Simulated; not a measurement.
# NO+ (triplet): PBE0, B3LYP over a scan of the distance N1–O2, 6-31G

Aim: run NO+ (triplet) with these functionals over a scan of the distance N1–O2, and hold them against the top wave-function level at the same points.

Method: 6-31G, all electrons in the functionals; program: unnamed code, Gaussian basis.

Plan: PBE0, B3LYP, at 1.016 Å; 1.127 Å; 1.268 Å; 1.377 Å; 1.512 Å; 1.766 Å; 2.064 Å; 2.378 Å; 2.829 Å; 3.342 Å; 4.287 Å.

32 further runs of the same task are left out: 3 for a known fault of the program, 27 that didn't finish, 2 set aside as unsound or not needed. Runs told in other sessions of the task aren't counted.

**1. The geometry**

The geometry derives from a PBE0/def2-TZVP stationary point (not a proven minimum). One bond is set to the value named and the two fragments are kept rigid.

2 atoms, charge 1, spin multiplicity 3.

Atoms are counted from 1 here; the program's logs count them from 0.

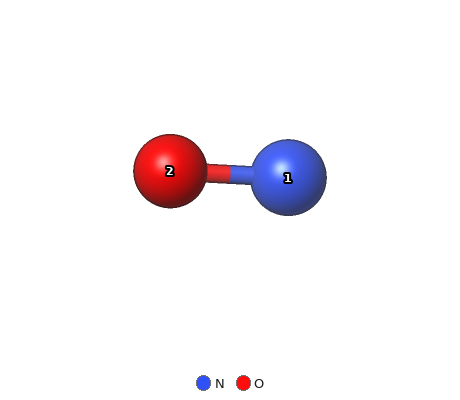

The structure; nitrogen blue, oxygen red; atoms are numbered from 1 in the order of the file.

No dispersion term is added. B3LYP takes the VWN-RPA correlation.

The geometry shown and the zero of energy belong to the point 1.268 Å. The yardstick, FCI, and other wave-function levels (R restricted, U unrestricted, valence and pair active spaces) come from earlier runs.

**2. PBE0, 1.016 Å**

in.yaml reads:

```yaml
crystal:
  periodic: [false, false, false]
  atoms:
    - {symbol: N, position_ang: [0.000000, 0.000000, 0.000000]}
    - {symbol: O, position_ang: [0.000000, 0.000000, 1.016000]}
basis:
  gaussian: {orbitals: 6-31G}
total_charge: 1
magnetization: {spin_polarized: true, initial_magnetization: 2}
hamiltonian: {xc: {name: PBE0}}
output: {forces: true, orbitals: {seedname: orbitals}}
```

The run is started by

```sh
> dft run in.yaml --threads 1 --pin off --events-out ev --progress --plain --max-ram 2393MiB
```

Output, cut to the lines that bear on the results:

```text
Functional definition: PBE0
  name "PBE0"
  cite "Adamo & Barone, J. Chem. Phys. 110, 6158 (1999) doi:10.1063/1.478522"
  cite "Perdew, Burke & Ernzerhof, Phys. Rev. Lett. 77, 3865 (1996) doi:10.1103/PhysRevLett.77.3865"
  parent pbe
[...]
212 factors; integrals over basis functions are off by at most 1.4e-4 eV
[...]
mean field -3510.62351807 eV, -129.0130347029 hartree, gradient 1.9e-5 eV, S^2 2.011368; 0 other end points of the search recorded, 0 dependent functions left out
[...]
reference -3510.62352504 eV, -129.0130349591 hartree; 8, 6 occupied and 10, 12 virtual orbitals, 212 factors
Total energy: -3510.62352504 eV, -129.0130349591 hartree
Atom 0 at     0.000000     0.000000     0.000000 Å, force     0.000000    -0.000000   -28.748397 eV/Å
Atom 1 at     0.000000     0.000000     1.016000 Å, force    -0.000000     0.000000    28.748397 eV/Å
Dipole moment:    -0.000000     0.000000    -0.350613 e Å
```

It took 0.33 s on 1 thread of AMD EPYC 7B13, shared host.

From the report: ⟨S²⟩ of the determinant 2.011 (pure triplet: 2.00).

The fields below are evaluated on a grid from the run's orbitals.

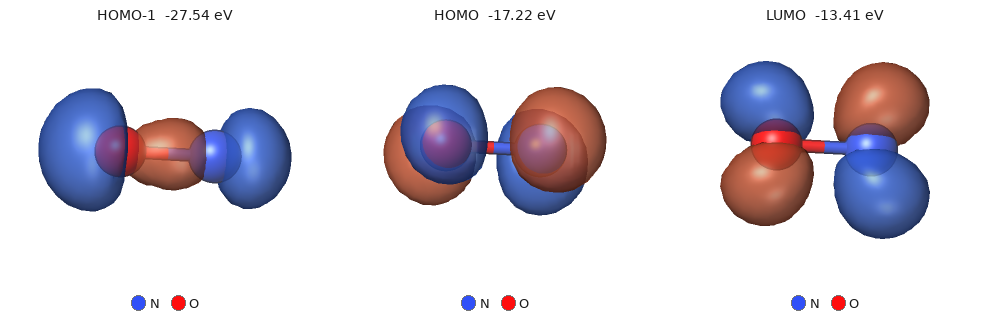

Frontier orbitals at PBE0/6-31G (alpha spin); each surface holds 70 % of the orbital's density, blue and red mark the sign.

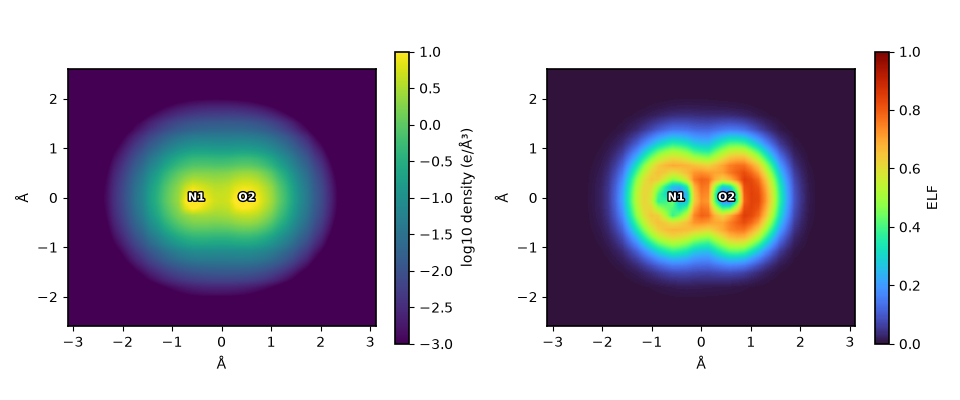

Density (left) and ELF (right) in a plane through or near 2 of the atoms.

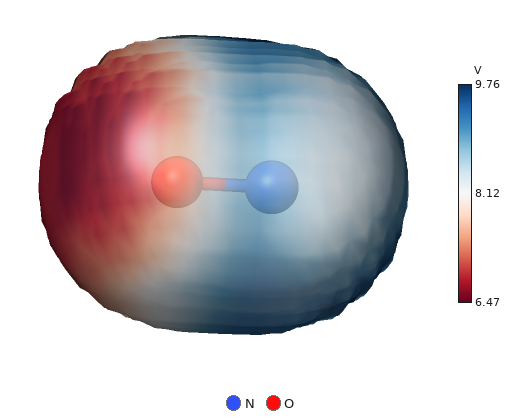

The potential that a unit positive charge feels on the 0.002 e/bohr³ surface, from 6.47 V near O2 to 9.76 V near N1.

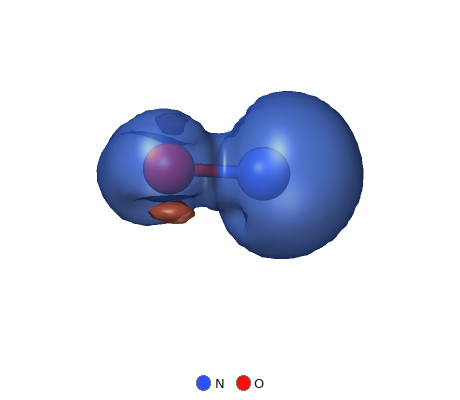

Spin density at ±0.09 e/Å³ (alpha excess blue, beta excess red).

**3. PBE0, 1.127 Å**

in.yaml, as its differences from that of step 2:

```diff
@@ -4,3 +4,3 @@
     - {symbol: N, position_ang: [0.000000, 0.000000, 0.000000]}
-    - {symbol: O, position_ang: [0.000000, 0.000000, 1.016000]}
+    - {symbol: O, position_ang: [0.000000, 0.000000, 1.127000]}
 basis:
```

The command is unchanged.

Output, cut to the lines that bear on the results:

```text
Functional definition: PBE0
  name "PBE0"
  cite "Adamo & Barone, J. Chem. Phys. 110, 6158 (1999) doi:10.1063/1.478522"
  cite "Perdew, Burke & Ernzerhof, Phys. Rev. Lett. 77, 3865 (1996) doi:10.1103/PhysRevLett.77.3865"
  parent pbe
[...]
212 factors; integrals over basis functions are off by at most 8.2e-5 eV
[...]
mean field -3512.41564073 eV, -129.0788939961 hartree, gradient 1.5e-5 eV, S^2 2.020363; 1 other end points of the search recorded, 0 dependent functions left out
[...]
reference -3512.41564754 eV, -129.0788942464 hartree; 8, 6 occupied and 10, 12 virtual orbitals, 212 factors
Total energy: -3512.41564754 eV, -129.0788942464 hartree
Atom 0 at     0.000000     0.000000     0.000000 Å, force     0.000000    -0.000000    -6.421731 eV/Å
Atom 1 at     0.000000     0.000000     1.127000 Å, force    -0.000000     0.000000     6.421731 eV/Å
Dipole moment:    -0.000000     0.000000    -0.333382 e Å
```

It took 0.39 s on 1 thread of AMD EPYC 7B13, shared host.

From the report: ⟨S²⟩ of the determinant 2.020 (pure triplet: 2.00).

The fields below are evaluated on a grid from the run's orbitals.

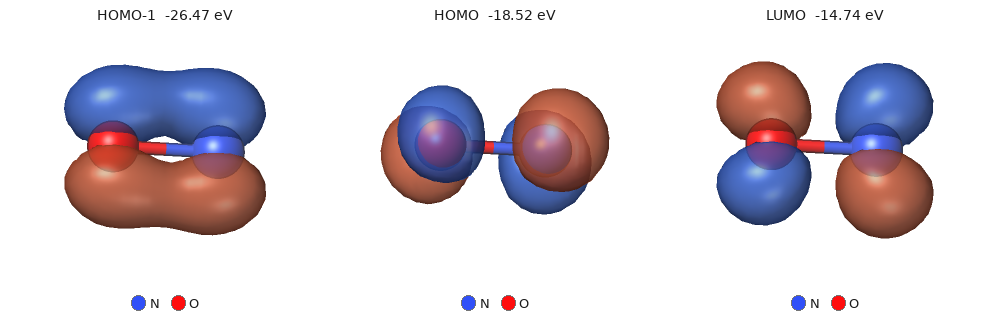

PBE0/6-31G orbitals (alpha spin) near the gap, drawn at the value that encloses 70 % of each; the two colours are the two signs.

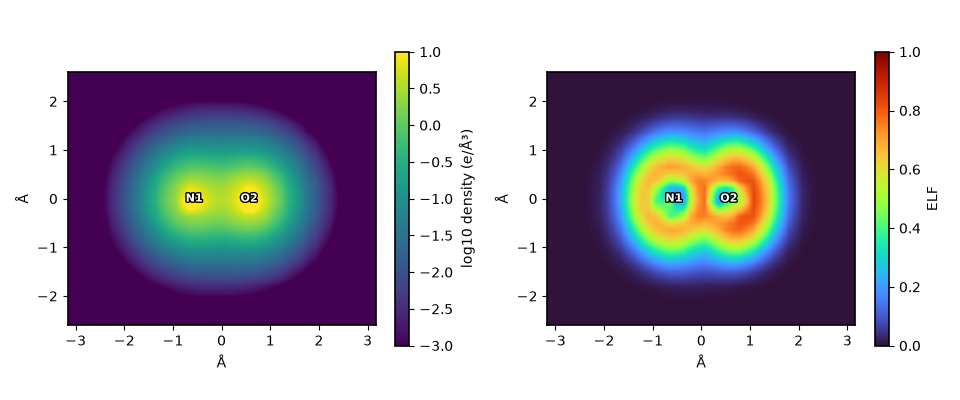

Density (left) and ELF (right) in a plane through or near 2 of the atoms.

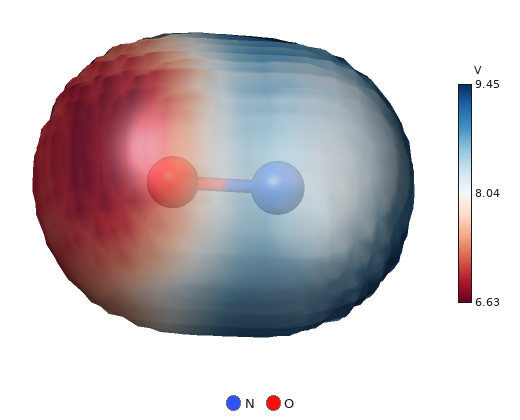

Electrostatic potential on the surface of density 0.002 e/bohr³; red is low, blue high. It runs from 6.63 V near O2 to 9.45 V near N1.

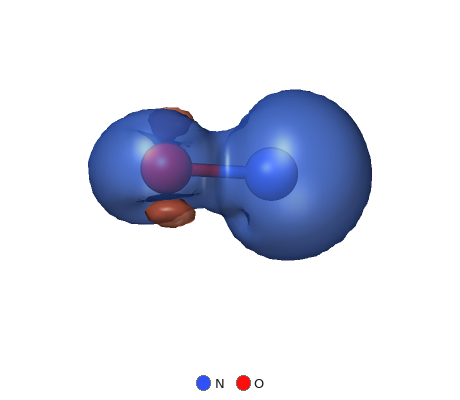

Spin density at ±0.08 e/Å³ (alpha excess blue, beta excess red).

**4. PBE0, 1.268 Å**

in.yaml, as its differences from that of step 3:

```diff
@@ -4,3 +4,3 @@
     - {symbol: N, position_ang: [0.000000, 0.000000, 0.000000]}
-    - {symbol: O, position_ang: [0.000000, 0.000000, 1.127000]}
+    - {symbol: O, position_ang: [0.000000, 0.000000, 1.267900]}
 basis:
```

Same command.

Output, cut to the lines that bear on the results:

```text
Functional definition: PBE0
  name "PBE0"
  cite "Adamo & Barone, J. Chem. Phys. 110, 6158 (1999) doi:10.1063/1.478522"
  cite "Perdew, Burke & Ernzerhof, Phys. Rev. Lett. 77, 3865 (1996) doi:10.1103/PhysRevLett.77.3865"
  parent pbe
[...]
212 factors; integrals over basis functions are off by at most 8.9e-5 eV
[...]
mean field -3513.00718435 eV, -129.1006328230 hartree, gradient 2.7e-5 eV, S^2 2.002621; 2 other end points of the search recorded, 0 dependent functions left out
[...]
reference -3513.00719116 eV, -129.1006330732 hartree; 8, 6 occupied and 10, 12 virtual orbitals, 212 factors
Total energy: -3513.00719116 eV, -129.1006330732 hartree
Atom 0 at     0.000000     0.000000     0.000000 Å, force    -0.000000    -0.000000    -2.982993 eV/Å
Atom 1 at     0.000000     0.000000     1.267900 Å, force     0.000000     0.000000     2.982993 eV/Å
Dipole moment:    -0.000000    -0.000000    -0.088429 e Å
```

It took 1 s on 1 thread of AMD EPYC 7B13, shared host.

From the report: ⟨S²⟩ of the determinant 2.003 (pure triplet: 2.00).

**5. PBE0, 1.377 Å**

in.yaml reads:

```yaml
crystal:
  periodic: [false, false, false]
  atoms:
    - {symbol: N, position_ang: [0.000000, 0.000000, 0.000000]}
    - {symbol: O, position_ang: [0.000000, 0.000000, 1.377000]}
basis:
  gaussian: {orbitals: 6-31G}
total_charge: 1
magnetization: {spin_polarized: true, initial_magnetization: 2}
hamiltonian: {xc: {name: PBE0}}
output: {orbitals: {seedname: orbitals}}
```

Launched as before.

Output, cut to the lines that bear on the results:

```text
Functional definition: PBE0
  name "PBE0"
  cite "Adamo & Barone, J. Chem. Phys. 110, 6158 (1999) doi:10.1063/1.478522"
  cite "Perdew, Burke & Ernzerhof, Phys. Rev. Lett. 77, 3865 (1996) doi:10.1103/PhysRevLett.77.3865"
  parent pbe
[...]
210 factors; integrals over basis functions are off by at most 9.2e-5 eV
[...]
mean field -3513.03474848 eV, -129.1016457862 hartree, gradient 3.0e-5 eV, S^2 2.005234; 4 other end points of the search recorded, 0 dependent functions left out
reference -3513.03475523 eV, -129.1016460341 hartree; 8, 6 occupied and 10, 12 virtual orbitals, 210 factors
Total energy: -3513.03475523 eV, -129.1016460341 hartree
```

It took 0.82 s on 1 thread of AMD EPYC 7B13, shared host.

From the report: ⟨S²⟩ of the determinant 2.005 (pure triplet: 2.00).

From 1.268 Å: -2.7 kJ/mol.

The fields below are evaluated on a grid from the run's orbitals.

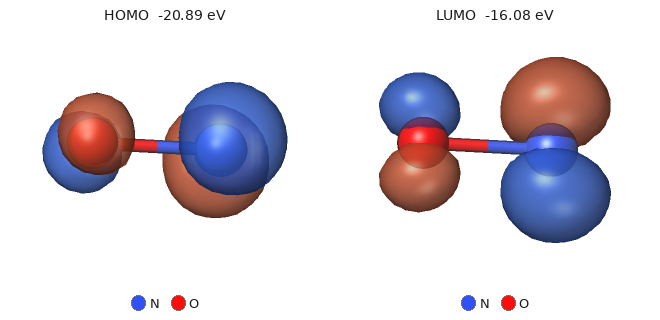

Frontier orbitals at PBE0/6-31G (alpha spin); each surface holds 70 % of the orbital's density, blue and red mark the sign.

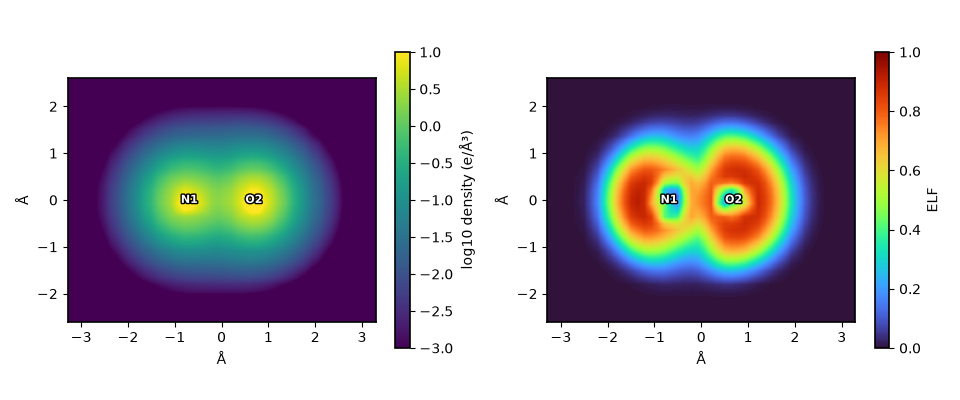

Density (left) and ELF (right) in a plane through or near 2 of the atoms.

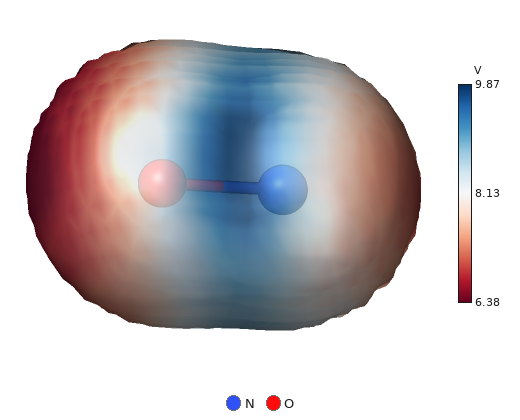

The potential that a unit positive charge feels on the 0.002 e/bohr³ surface, from 6.38 to 9.87 V.

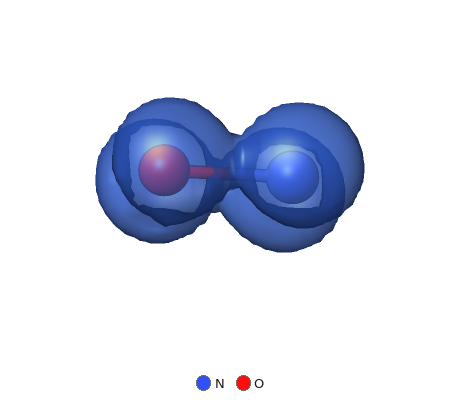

Spin density at ±0.1 e/Å³ (alpha excess blue, beta excess red).

**6. PBE0, 1.512 Å**

in.yaml reads:

```yaml
crystal:
  periodic: [false, false, false]
  atoms:
    - {symbol: N, position_ang: [0.000000, 0.000000, 0.000000]}
    - {symbol: O, position_ang: [0.000000, 0.000000, 1.512000]}
basis:
  gaussian: {orbitals: 6-31G}
total_charge: 1
magnetization: {spin_polarized: true, initial_magnetization: 2}
hamiltonian: {xc: {name: PBE0}}
output: {forces: true, orbitals: {seedname: orbitals}}
```

The command is unchanged.

Output, cut to the lines that bear on the results:

```text
Functional definition: PBE0
  name "PBE0"
  cite "Adamo & Barone, J. Chem. Phys. 110, 6158 (1999) doi:10.1063/1.478522"
  cite "Perdew, Burke & Ernzerhof, Phys. Rev. Lett. 77, 3865 (1996) doi:10.1103/PhysRevLett.77.3865"
  parent pbe
[...]
210 factors; integrals over basis functions are off by at most 9.4e-5 eV
[...]
mean field -3512.62489369 eV, -129.0865839004 hartree, gradient 3.8e-5 eV, S^2 2.218494; 4 other end points of the search recorded, 0 dependent functions left out
[...]
reference -3512.62490049 eV, -129.0865841502 hartree; 8, 6 occupied and 10, 12 virtual orbitals, 210 factors
Total energy: -3512.62490049 eV, -129.0865841502 hartree
Atom 0 at     0.000000     0.000000     0.000000 Å, force    -0.000000     0.000000     3.357543 eV/Å
Atom 1 at     0.000000     0.000000     1.512000 Å, force     0.000000    -0.000000    -3.357543 eV/Å
Dipole moment:    -0.000000     0.000000    -0.173055 e Å
```

It took 0.91 s on 1 thread of AMD EPYC 7B13, shared host.

From the report: ⟨S²⟩ of the determinant 2.218 (pure triplet: 2.00).

From 1.268 Å: +36.9 kJ/mol.

The fields below are evaluated on a grid from the run's orbitals.

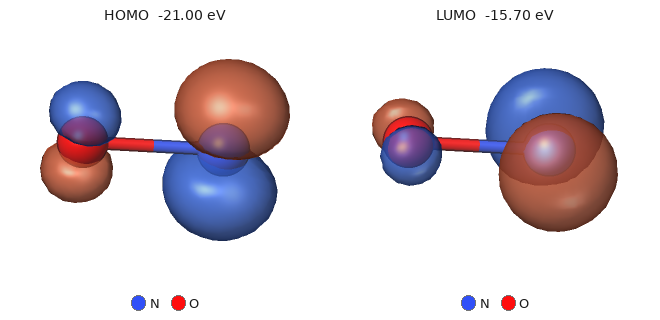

PBE0/6-31G orbitals (alpha spin) near the gap, drawn at the value that encloses 70 % of each; the two colours are the two signs.

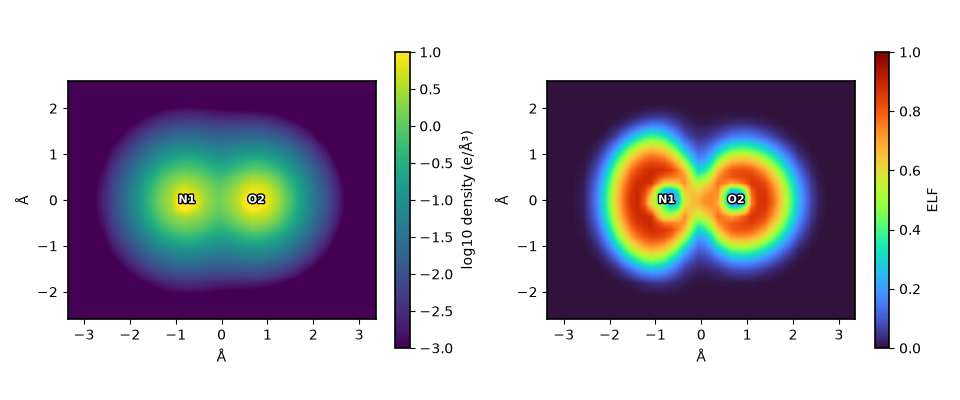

Density (left) and ELF (right) in a plane through or near 2 of the atoms.

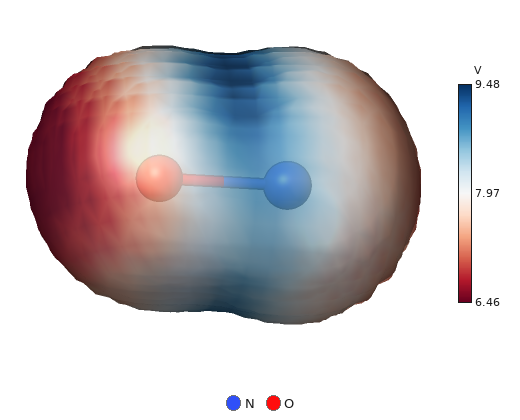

The potential that a unit positive charge feels on the 0.002 e/bohr³ surface, from 6.46 to 9.48 V.

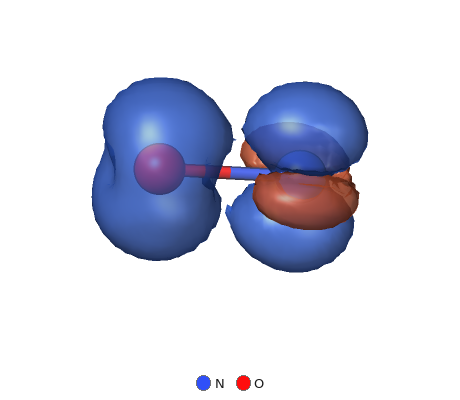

Spin density at ±0.1 e/Å³ (alpha excess blue, beta excess red).

(Part 1 of 3 ends here.)
